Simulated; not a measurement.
# GeHBr (singlet): PBE, BLYP, r2SCAN, B97M-V, PBE0, B3LYP, wB97M-V, B2PLYP over vertical spin and charge gaps, def2-QZVPP

How well do these functionals follow the top wave-function level for GeHBr (singlet) over vertical spin and charge gaps?

The runs use an electronic-structure code, Gaussian basis; def2-QZVPP, all electrons in the functionals, frozen cores in the correlation of double hybrids and RPA.

To be run: PBE, BLYP, r2SCAN, B97M-V, PBE0, B3LYP, wB97M-V, B2PLYP, at charge 0, singlet; charge 0, triplet; charge 1, doublet.

6 further runs of the same task are left out: 6 set aside as unsound or not needed.

## (1) What is computed

The geometry is a PBE0/def2-TZVP stationary point (not a proven minimum). No spin-orbit coupling is included. The filled d shell of Ge, Br may be among the frozen orbitals whatever the setting's name suggests; the logs give the count.

3 atoms, charge 0, spin multiplicity 1.

Atoms are counted from 1 here; the program's logs count them from 0.

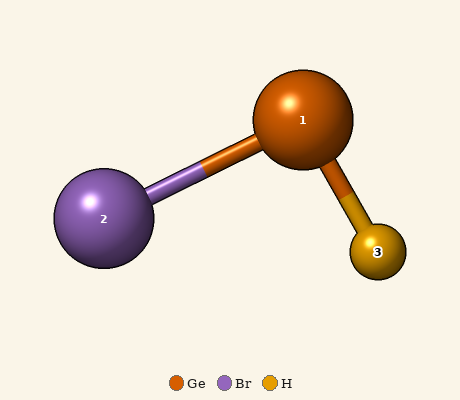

The geometry (germanium orange, bromine purple, hydrogen amber); atoms are numbered from 1 in the order of the file.

As a file:

```xyz
3
charge 0, multiplicity 1
Ge    0.00000   -0.03817    1.21604
Br    0.00000    0.01508   -1.12244
H     0.00000    1.55512    1.34410
```

No dispersion term is added; B97M-V, wB97M-V hold VV10 nonlocal correlation. B3LYP takes the VWN-RPA correlation.

The geometry shown and the zero of energy belong to the point charge 0, singlet. The yardstick, RCCSD(T), and other wave-function levels (R restricted, U unrestricted, valence and pair active spaces) come from earlier runs.

## (2) PBE, charge 0, singlet

Contents of in.yaml:

```yaml
crystal:
  periodic: [false, false, false]
  atoms:
    - {symbol: Ge, position_ang: [0.000000, -0.038171, 1.216039]}
    - {symbol: Br, position_ang: [0.000000, 0.015084, -1.122445]}
    - {symbol: H, position_ang: [0.000000, 1.555115, 1.344104]}
basis:
  gaussian: {orbitals: "def2-QZVPP.json"}
magnetization: {spin_polarized: true, initial_magnetization: 0}
hamiltonian: {xc: {name: PBE}}
output: {orbitals: {seedname: orbitals}}
```

Run with:

```sh
> dft run in.yaml --threads 1 --pin off --events-out ev --progress --plain --max-ram 2393MiB
```

Output:

```text
Functional definition: PBE
  name "PBE"
  cite "Perdew, Burke & Ernzerhof, Phys. Rev. Lett. 77, 3865 (1996) doi:10.1103/PhysRevLett.77.3865"
  parent pbe
  parameter kappa = 0.804
  parameter beta = 0.06672455060314922
  exchange = pbe_x(kappa = kappa, mu = beta*pi^2/3)
  correlation = pbe_c(beta = beta)
1040 factors; their error is unknown
mean field evaluation 1: about -126564.0894 eV, gradient 1.7e1 eV
mean field evaluation 2: about -126563.7214 eV, gradient 2.2e1 eV
mean field evaluation 4: about -126564.9271 eV, gradient 1.9e0 eV
mean field evaluation 8: about -126564.9457 eV, gradient 2.4e-2 eV
mean field evaluation 16: about -126564.9307 eV, gradient 9.5e-6 eV
mean field -126564.93069185 eV, -4651.1754141341 hartree, gradient 9.5e-6 eV, S^2 0.000000; 1 other end points of the search recorded, 0 dependent functions left out
reference -126564.93072492 eV, -4651.1754153496 hartree; 34, 34 occupied and 174, 174 virtual orbitals, 1040 factors
Total energy: -126564.93072492 eV, -4651.1754153496 hartree
```

It took 6 s on 1 thread of AMD EPYC 7B13, shared host; peak memory 0.29 GiB.

From the report: ⟨S²⟩ of the determinant 0.000 (pure singlet: 0.00).

## (3) PBE, charge 0, triplet

Changes to in.yaml since step 2:

```diff
@@ -8,3 +8,3 @@
   gaussian: {orbitals: "def2-QZVPP.json"}
-magnetization: {spin_polarized: true, initial_magnetization: 0}
+magnetization: {spin_polarized: true, initial_magnetization: 2}
 hamiltonian: {xc: {name: PBE}}
```

Same command.

Output:

```text
Functional definition: PBE
  name "PBE"
  cite "Perdew, Burke & Ernzerhof, Phys. Rev. Lett. 77, 3865 (1996) doi:10.1103/PhysRevLett.77.3865"
  parent pbe
  parameter kappa = 0.804
  parameter beta = 0.06672455060314922
  exchange = pbe_x(kappa = kappa, mu = beta*pi^2/3)
  correlation = pbe_c(beta = beta)
1040 factors; their error is unknown
mean field evaluation 1: about -126562.2033 eV, gradient 1.7e1 eV
mean field evaluation 2: about -126560.9118 eV, gradient 2.4e1 eV
mean field evaluation 4: about -126563.1401 eV, gradient 3.2e0 eV
mean field evaluation 8: about -126563.1739 eV, gradient 1.5e-1 eV
mean field evaluation 16: about -126563.1739 eV, gradient 2.1e-5 eV
mean field evaluation 32: about -126560.6223 eV, gradient 2.0e-4 eV
mean field -126563.17390629 eV, -4651.1108534557 hartree, gradient 2.1e-5 eV, S^2 2.003629; 4 other end points of the search recorded, 0 dependent functions left out
reference -126563.17394137 eV, -4651.1108547448 hartree; 35, 33 occupied and 173, 175 virtual orbitals, 1040 factors
Total energy: -126563.17394137 eV, -4651.1108547448 hartree
```

It took 17 s on 1 thread of AMD EPYC 7B13, shared host; peak memory 0.47 GiB.

From the report: ⟨S²⟩ of the determinant 2.004 (pure triplet: 2.00).

From charge 0, singlet: +1.757 eV.

## (4) PBE, charge 1, doublet

Changes to in.yaml since step 3:

```diff
@@ -8,3 +8,4 @@
   gaussian: {orbitals: "def2-QZVPP.json"}
-magnetization: {spin_polarized: true, initial_magnetization: 2}
+total_charge: 1
+magnetization: {spin_polarized: true, initial_magnetization: 1}
 hamiltonian: {xc: {name: PBE}}
```

Launched as before.

Output:

```text
Functional definition: PBE
  name "PBE"
  cite "Perdew, Burke & Ernzerhof, Phys. Rev. Lett. 77, 3865 (1996) doi:10.1103/PhysRevLett.77.3865"
  parent pbe
  parameter kappa = 0.804
  parameter beta = 0.06672455060314922
  exchange = pbe_x(kappa = kappa, mu = beta*pi^2/3)
  correlation = pbe_c(beta = beta)
1040 factors; their error is unknown
mean field evaluation 1: about -126551.2407 eV, gradient 2.9e1 eV
mean field evaluation 2: about -126487.8424 eV, gradient 9.6e1 eV
mean field evaluation 4: about -126554.1667 eV, gradient 1.6e1 eV
mean field evaluation 8: about -126555.7966 eV, gradient 9.0e-2 eV
mean field evaluation 16: about -126555.7823 eV, gradient 1.0e-4 eV
mean field evaluation 32: about -126555.7823 eV, gradient 7.2e-2 eV
mean field -126555.78232444 eV, -4650.8392178328 hartree, gradient 3.7e-5 eV, S^2 0.754080; 4 other end points of the search recorded, 0 dependent functions left out
reference -126555.78236122 eV, -4650.8392191844 hartree; 34, 33 occupied and 174, 175 virtual orbitals, 1040 factors
Total energy: -126555.78236122 eV, -4650.8392191844 hartree
```

Wall time 17 s (1 thread of AMD EPYC 7B13, shared host); peak memory 0.48 GiB.

From the report: ⟨S²⟩ of the determinant 0.754 (pure doublet: 0.75).

From charge 0, singlet: +9.148 eV.

## (5) BLYP, charge 0, singlet

Changes to in.yaml since step 4:

```diff
@@ -8,5 +8,3 @@
   gaussian: {orbitals: "def2-QZVPP.json"}
-total_charge: 1
-magnetization: {spin_polarized: true, initial_magnetization: 1}
-hamiltonian: {xc: {name: PBE}}
-output: {orbitals: {seedname: orbitals}}
+magnetization: {spin_polarized: true, initial_magnetization: 0}
+hamiltonian: {xc: {name: BLYP}}
```

Same command.

Output:

```text
Functional definition: BLYP
  name "BLYP"
  cite "Becke, Phys. Rev. A 38, 3098 (1988) doi:10.1103/PhysRevA.38.3098"
  cite "Lee, Yang & Parr, Phys. Rev. B 37, 785 (1988) doi:10.1103/PhysRevB.37.785"
  parameter beta = 0.0042
  parameter a = 0.04918
  parameter b = 0.132
  parameter c = 0.2533
  parameter d = 0.349
  exchange = b88_x(beta = beta)
  correlation = lyp_c(a = a, b = b, c = c, d = d)
1040 factors; their error is unknown
mean field evaluation 1: about -126585.5300 eV, gradient 1.8e1 eV
mean field evaluation 2: about -126584.9285 eV, gradient 2.5e1 eV
mean field evaluation 4: about -126586.5075 eV, gradient 2.1e0 eV
mean field evaluation 8: about -126586.5291 eV, gradient 2.6e-2 eV
mean field evaluation 16: about -126586.5141 eV, gradient 7.8e-6 eV
mean field -126586.51405059 eV, -4651.9685879383 hartree, gradient 7.8e-6 eV, S^2 0.000000; 1 other end points of the search recorded, 0 dependent functions left out
reference -126586.51432154 eV, -4651.9685978953 hartree; 34, 34 occupied and 174, 174 virtual orbitals, 1040 factors
Total energy: -126586.51432154 eV, -4651.9685978953 hartree
```

Run time: 6 s. Hardware: 1 thread of AMD EPYC 7B13, shared host; peak memory 0.29 GiB.

From the report: ⟨S²⟩ of the determinant 0.000 (pure singlet: 0.00).

## (6) BLYP, charge 0, triplet

Changes to in.yaml since step 5:

```diff
@@ -8,3 +8,3 @@
   gaussian: {orbitals: "def2-QZVPP.json"}
-magnetization: {spin_polarized: true, initial_magnetization: 0}
+magnetization: {spin_polarized: true, initial_magnetization: 2}
 hamiltonian: {xc: {name: BLYP}}
```

The command is unchanged.

Output:

```text
Functional definition: BLYP
  name "BLYP"
  cite "Becke, Phys. Rev. A 38, 3098 (1988) doi:10.1103/PhysRevA.38.3098"
  cite "Lee, Yang & Parr, Phys. Rev. B 37, 785 (1988) doi:10.1103/PhysRevB.37.785"
  parameter beta = 0.0042
  parameter a = 0.04918
  parameter b = 0.132
  parameter c = 0.2533
  parameter d = 0.349
  exchange = b88_x(beta = beta)
  correlation = lyp_c(a = a, b = b, c = c, d = d)
1040 factors; their error is unknown
mean field evaluation 1: about -126583.5414 eV, gradient 1.8e1 eV
mean field evaluation 2: about -126581.9487 eV, gradient 2.5e1 eV
mean field evaluation 4: about -126584.5701 eV, gradient 3.5e0 eV
mean field evaluation 8: about -126584.6181 eV, gradient 1.6e-1 eV
mean field evaluation 16: about -126584.6182 eV, gradient 2.1e-5 eV
mean field evaluation 32: about -126582.1310 eV, gradient 1.7e-4 eV
mean field -126584.61818272 eV, -4651.8989160790 hartree, gradient 2.1e-5 eV, S^2 2.003246; 4 other end points of the search recorded, 0 dependent functions left out
reference -126584.61845390 eV, -4651.8989260446 hartree; 35, 33 occupied and 173, 175 virtual orbitals, 1040 factors
Total energy: -126584.61845390 eV, -4651.8989260446 hartree
```

Run time: 17 s. Hardware: 1 thread of AMD EPYC 7B13, shared host; peak memory 0.48 GiB.

From the report: ⟨S²⟩ of the determinant 2.003 (pure triplet: 2.00).

From charge 0, singlet: +1.896 eV.

## (7) BLYP, charge 1, doublet

Changes to in.yaml since step 6:

```diff
@@ -8,3 +8,4 @@
   gaussian: {orbitals: "def2-QZVPP.json"}
-magnetization: {spin_polarized: true, initial_magnetization: 2}
+total_charge: 1
+magnetization: {spin_polarized: true, initial_magnetization: 1}
 hamiltonian: {xc: {name: BLYP}}
```

The command is unchanged.

Output:

```text
Functional definition: BLYP
  name "BLYP"
  cite "Becke, Phys. Rev. A 38, 3098 (1988) doi:10.1103/PhysRevA.38.3098"
  cite "Lee, Yang & Parr, Phys. Rev. B 37, 785 (1988) doi:10.1103/PhysRevB.37.785"
  parameter beta = 0.0042
  parameter a = 0.04918
  parameter b = 0.132
  parameter c = 0.2533
  parameter d = 0.349
  exchange = b88_x(beta = beta)
  correlation = lyp_c(a = a, b = b, c = c, d = d)
1040 factors; their error is unknown
mean field evaluation 1: about -126572.6122 eV, gradient 3.0e1 eV
mean field evaluation 2: about -126505.5614 eV, gradient 9.9e1 eV
mean field evaluation 4: about -126575.2035 eV, gradient 1.8e1 eV
mean field evaluation 8: about -126577.4738 eV, gradient 1.0e-1 eV
mean field evaluation 16: about -126577.4596 eV, gradient 3.2e-4 eV
mean field evaluation 32: about -126577.4487 eV, gradient 4.4e-1 eV
mean field -126577.45955510 eV, -4651.6358413663 hartree, gradient 2.8e-5 eV, S^2 0.753955; 4 other end points of the search recorded, 0 dependent functions left out
reference -126577.45983081 eV, -4651.6358514986 hartree; 34, 33 occupied and 174, 175 virtual orbitals, 1040 factors
Total energy: -126577.45983081 eV, -4651.6358514986 hartree
```

Run time: 18 s. Hardware: 1 thread of AMD EPYC 7B13, shared host; peak memory 0.48 GiB.

From the report: ⟨S²⟩ of the determinant 0.754 (pure doublet: 0.75).

From charge 0, singlet: +9.054 eV.

## (8) r2SCAN, charge 0, singlet

Changes to in.yaml since step 7:

```diff
@@ -8,4 +8,3 @@
   gaussian: {orbitals: "def2-QZVPP.json"}
-total_charge: 1
-magnetization: {spin_polarized: true, initial_magnetization: 1}
-hamiltonian: {xc: {name: BLYP}}
+magnetization: {spin_polarized: true, initial_magnetization: 0}
+hamiltonian: {xc: {name: r2SCAN}}
```

The command is unchanged.

Output:

```text
Functional definition: r2SCAN
  name "r2SCAN"
  cite "Furness, Kaplan, Ning, Perdew & Sun, J. Phys. Chem. Lett. 11, 8208 (2020) doi:10.1021/acs.jpclett.0c02405"
  cite "Furness, Kaplan, Ning, Perdew & Sun, J. Phys. Chem. Lett. 11, 9248 (2020) doi:10.1021/acs.jpclett.0c03077"
  parent r2scan
  parameter k0 = 0.174
  parameter k1 = 0.065
  parameter a1 = 4.9479
  exchange = r2scan_x(k0 = k0, k1 = k1, a1 = a1)
  correlation = r2scan_c
1040 factors; their error is unknown
mean field evaluation 1: about -126582.5464 eV, gradient 1.3e1 eV
mean field evaluation 2: about -126582.4201 eV, gradient 1.6e1 eV
mean field evaluation 4: about -126583.0921 eV, gradient 1.3e0 eV
mean field evaluation 8: about -126583.0854 eV, gradient 2.1e-2 eV
mean field evaluation 16: about -126582.1693 eV, gradient 5.1e0 eV
mean field -126583.08537091 eV, -4651.8425862840 hartree, gradient 3.0e-5 eV, S^2 0.000000; 1 other end points of the search recorded, 0 dependent functions left out
reference -126583.08538437 eV, -4651.8425867788 hartree; 34, 34 occupied and 174, 174 virtual orbitals, 1040 factors
Total energy: -126583.08538437 eV, -4651.8425867788 hartree
```

Wall time 13 s (1 thread of AMD EPYC 7B13, shared host); peak memory 0.33 GiB.

From the report: ⟨S²⟩ of the determinant 0.000 (pure singlet: 0.00).

## (9) r2SCAN, charge 0, triplet

Changes to in.yaml since step 8:

```diff
@@ -8,3 +8,3 @@
   gaussian: {orbitals: "def2-QZVPP.json"}
-magnetization: {spin_polarized: true, initial_magnetization: 0}
+magnetization: {spin_polarized: true, initial_magnetization: 2}
 hamiltonian: {xc: {name: r2SCAN}}
```

Launched as before.

Output:

```text
Functional definition: r2SCAN
  name "r2SCAN"
  cite "Furness, Kaplan, Ning, Perdew & Sun, J. Phys. Chem. Lett. 11, 8208 (2020) doi:10.1021/acs.jpclett.0c02405"
  cite "Furness, Kaplan, Ning, Perdew & Sun, J. Phys. Chem. Lett. 11, 9248 (2020) doi:10.1021/acs.jpclett.0c03077"
  parent r2scan
  parameter k0 = 0.174
  parameter k1 = 0.065
  parameter a1 = 4.9479
  exchange = r2scan_x(k0 = k0, k1 = k1, a1 = a1)
  correlation = r2scan_c
1040 factors; their error is unknown
mean field evaluation 1: about -126580.7565 eV, gradient 1.3e1 eV
mean field evaluation 2: about -126580.3937 eV, gradient 1.6e1 eV
mean field evaluation 4: about -126581.4616 eV, gradient 2.5e0 eV
mean field evaluation 8: about -126581.4738 eV, gradient 1.4e-1 eV
mean field evaluation 16: about -126581.4738 eV, gradient 5.4e-5 eV
mean field -126581.47381521 eV, -4651.7833627043 hartree, gradient 5.4e-5 eV, S^2 2.008222; 0 other end points of the search recorded, 0 dependent functions left out
reference -126581.47382948 eV, -4651.7833632290 hartree; 35, 33 occupied and 173, 175 virtual orbitals, 1040 factors
Total energy: -126581.47382948 eV, -4651.7833632290 hartree
```

Run time: 12 s. Hardware: 1 thread of AMD EPYC 7B13, shared host; peak memory 0.32 GiB.

From the report: ⟨S²⟩ of the determinant 2.008 (pure triplet: 2.00).

From charge 0, singlet: +1.612 eV.

## (10) r2SCAN, charge 1, doublet

Changes to in.yaml since step 9:

```diff
@@ -8,3 +8,4 @@
   gaussian: {orbitals: "def2-QZVPP.json"}
-magnetization: {spin_polarized: true, initial_magnetization: 2}
+total_charge: 1
+magnetization: {spin_polarized: true, initial_magnetization: 1}
 hamiltonian: {xc: {name: r2SCAN}}
```

The command is unchanged.

Output, shortened:

```text
Functional definition: r2SCAN
  name "r2SCAN"
  cite "Furness, Kaplan, Ning, Perdew & Sun, J. Phys. Chem. Lett. 11, 8208 (2020) doi:10.1021/acs.jpclett.0c02405"
  cite "Furness, Kaplan, Ning, Perdew & Sun, J. Phys. Chem. Lett. 11, 9248 (2020) doi:10.1021/acs.jpclett.0c03077"
  parent r2scan
[...]
1040 factors; their error is unknown
[...]
mean field -126573.82271196 eV, -4651.5021898460 hartree, gradient 3.9e-5 eV, S^2 0.760760; 4 other end points of the search recorded, 0 dependent functions left out
reference -126573.82272662 eV, -4651.5021903846 hartree; 34, 33 occupied and 174, 175 virtual orbitals, 1040 factors
Total energy: -126573.82272662 eV, -4651.5021903846 hartree
```

Wall time 43 s (1 thread of AMD EPYC 7B13, shared host); peak memory 0.55 GiB.

From the report: ⟨S²⟩ of the determinant 0.761 (pure doublet: 0.75).

From charge 0, singlet: +9.263 eV.

## (11) B97M-V, charge 0, singlet

Changes to in.yaml since step 10:

```diff
@@ -8,4 +8,3 @@
   gaussian: {orbitals: "def2-QZVPP.json"}
-total_charge: 1
-magnetization: {spin_polarized: true, initial_magnetization: 1}
-hamiltonian: {xc: {name: r2SCAN}}
+magnetization: {spin_polarized: true, initial_magnetization: 0}
+hamiltonian: {xc: {name: B97M-V}}
```

The command is unchanged.

Output, shortened:

```text
Functional definition: B97M-V
  name "B97M-V"
  cite "Mardirossian & Head-Gordon, J. Chem. Phys. 142, 074111 (2015) doi:10.1063/1.4907719"
  cite "Becke, J. Chem. Phys. 107, 8554 (1997) doi:10.1063/1.475007"
  cite "Vydrov & Van Voorhis, J. Chem. Phys. 133, 244103 (2010) doi:10.1063/1.3521275"
  # Of w^i u^j: cxij and so on, Table III.
[...]
  gx(w, u) = cx00 + cx01*u + cx02*u^2 + (cx10 + cx11*u)*w
  gss(w, u) = css00 + css02*u^2 + css10*w + (css32*w^3 + css42*w^4)*u^2
  gos(w, u) = cos00 + cos01*u + cos03*u^3 + cos10*w + cos32*w^3*u^2
[...]
      + integral(e_c_pw_mod_opposite_spin*gos(b97_w_opposite, b97_u_opposite)) + vv10(b, c)
1040 factors; their error is unknown
[...]
mean field -126560.53334160 eV, -4651.0138144932 hartree, gradient 1.9e-5 eV, S^2 0.000000; 1 other end points of the search recorded, 0 dependent functions left out
reference -126560.53338974 eV, -4651.0138162624 hartree; 34, 34 occupied and 174, 174 virtual orbitals, 1040 factors
Total energy: -126560.53338974 eV, -4651.0138162624 hartree
```

Wall time 17 s (1 thread of AMD EPYC 7B13, shared host); peak memory 0.39 GiB.

From the report: ⟨S²⟩ of the determinant 0.000 (pure singlet: 0.00).

## (12) B97M-V, charge 0, triplet

Changes to in.yaml since step 11:

```diff
@@ -8,3 +8,3 @@
   gaussian: {orbitals: "def2-QZVPP.json"}
-magnetization: {spin_polarized: true, initial_magnetization: 0}
+magnetization: {spin_polarized: true, initial_magnetization: 2}
 hamiltonian: {xc: {name: B97M-V}}
```

Launched as before.

Output, shortened:

```text
Functional definition: B97M-V
  name "B97M-V"
  cite "Mardirossian & Head-Gordon, J. Chem. Phys. 142, 074111 (2015) doi:10.1063/1.4907719"
  cite "Becke, J. Chem. Phys. 107, 8554 (1997) doi:10.1063/1.475007"
  cite "Vydrov & Van Voorhis, J. Chem. Phys. 133, 244103 (2010) doi:10.1063/1.3521275"
  # Of w^i u^j: cxij and so on, Table III.
[...]
  gx(w, u) = cx00 + cx01*u + cx02*u^2 + (cx10 + cx11*u)*w
  gss(w, u) = css00 + css02*u^2 + css10*w + (css32*w^3 + css42*w^4)*u^2
  gos(w, u) = cos00 + cos01*u + cos03*u^3 + cos10*w + cos32*w^3*u^2
[...]
      + integral(e_c_pw_mod_opposite_spin*gos(b97_w_opposite, b97_u_opposite)) + vv10(b, c)
1040 factors; their error is unknown
[...]
mean field -126558.65852088 eV, -4650.9449161025 hartree, gradient 3.6e-5 eV, S^2 2.004588; 1 other end points of the search recorded, 0 dependent functions left out
reference -126558.65857140 eV, -4650.9449179592 hartree; 35, 33 occupied and 173, 175 virtual orbitals, 1040 factors
Total energy: -126558.65857140 eV, -4650.9449179592 hartree
```

Run time: 24 s. Hardware: 1 thread of AMD EPYC 7B13, shared host; peak memory 0.39 GiB.

From the report: ⟨S²⟩ of the determinant 2.005 (pure triplet: 2.00).

From charge 0, singlet: +1.875 eV.

## (13) B97M-V, charge 1, doublet

Changes to in.yaml since step 12:

```diff
@@ -8,3 +8,4 @@
   gaussian: {orbitals: "def2-QZVPP.json"}
-magnetization: {spin_polarized: true, initial_magnetization: 2}
+total_charge: 1
+magnetization: {spin_polarized: true, initial_magnetization: 1}
 hamiltonian: {xc: {name: B97M-V}}
```

Launched as before.

Output, shortened:

```text
Functional definition: B97M-V
  name "B97M-V"
  cite "Mardirossian & Head-Gordon, J. Chem. Phys. 142, 074111 (2015) doi:10.1063/1.4907719"
  cite "Becke, J. Chem. Phys. 107, 8554 (1997) doi:10.1063/1.475007"
  cite "Vydrov & Van Voorhis, J. Chem. Phys. 133, 244103 (2010) doi:10.1063/1.3521275"
  # Of w^i u^j: cxij and so on, Table III.
[...]
  gx(w, u) = cx00 + cx01*u + cx02*u^2 + (cx10 + cx11*u)*w
  gss(w, u) = css00 + css02*u^2 + css10*w + (css32*w^3 + css42*w^4)*u^2
  gos(w, u) = cos00 + cos01*u + cos03*u^3 + cos10*w + cos32*w^3*u^2
[...]
      + integral(e_c_pw_mod_opposite_spin*gos(b97_w_opposite, b97_u_opposite)) + vv10(b, c)
1040 factors; their error is unknown
[...]
mean field -126551.23598804 eV, -4650.6721430519 hartree, gradient 6.2e-5 eV, S^2 0.756579; 4 other end points of the search recorded, 0 dependent functions left out
reference -126551.23604122 eV, -4650.6721450061 hartree; 34, 33 occupied and 174, 175 virtual orbitals, 1040 factors
Total energy: -126551.23604122 eV, -4650.6721450061 hartree
```

It took 67 s on 1 thread of AMD EPYC 7B13, shared host; peak memory 0.62 GiB.

From the report: ⟨S²⟩ of the determinant 0.757 (pure doublet: 0.75).

From charge 0, singlet: +9.297 eV.

## (14) PBE0, charge 0, singlet

Changes to in.yaml since step 13:

```diff
@@ -8,4 +8,4 @@
   gaussian: {orbitals: "def2-QZVPP.json"}
-total_charge: 1
-magnetization: {spin_polarized: true, initial_magnetization: 1}
-hamiltonian: {xc: {name: B97M-V}}
+magnetization: {spin_polarized: true, initial_magnetization: 0}
+hamiltonian: {xc: {name: PBE0}}
+output: {orbitals: {seedname: orbitals}}
```

Same command.

Output:

```text
Functional definition: PBE0
  name "PBE0"
  cite "Adamo & Barone, J. Chem. Phys. 110, 6158 (1999) doi:10.1063/1.478522"
  cite "Perdew, Burke & Ernzerhof, Phys. Rev. Lett. 77, 3865 (1996) doi:10.1103/PhysRevLett.77.3865"
  parent pbe
  parameter a = 0.25
  parameter kappa = 0.804
  parameter beta = 0.06672455060314922
  exchange = (1 - a)*pbe_x(kappa = kappa, mu = beta*pi^2/3) + a*exact_x
  correlation = pbe_c(beta = beta)
1165 factors; their error is unknown
mean field evaluation 1: about -126567.7433 eV, gradient 1.2e1 eV
mean field evaluation 2: about -126567.7122 eV, gradient 1.3e1 eV
mean field evaluation 4: about -126568.2505 eV, gradient 5.8e-1 eV
mean field evaluation 8: about -126568.5741 eV, gradient 3.3e-1 eV
mean field evaluation 16: about -126568.5742 eV, gradient 1.8e-5 eV
mean field -126568.57415709 eV, -4651.3093090122 hartree, gradient 1.8e-5 eV, S^2 0.000000; 1 other end points of the search recorded, 0 dependent functions left out
reference -126568.57418221 eV, -4651.3093099352 hartree; 34, 34 occupied and 174, 174 virtual orbitals, 1165 factors
Total energy: -126568.57418221 eV, -4651.3093099352 hartree
```

It took 12 s on 1 thread of AMD EPYC 7B13, shared host; peak memory 0.61 GiB.

From the report: ⟨S²⟩ of the determinant 0.000 (pure singlet: 0.00).

(Continued in part 2 of 2.)
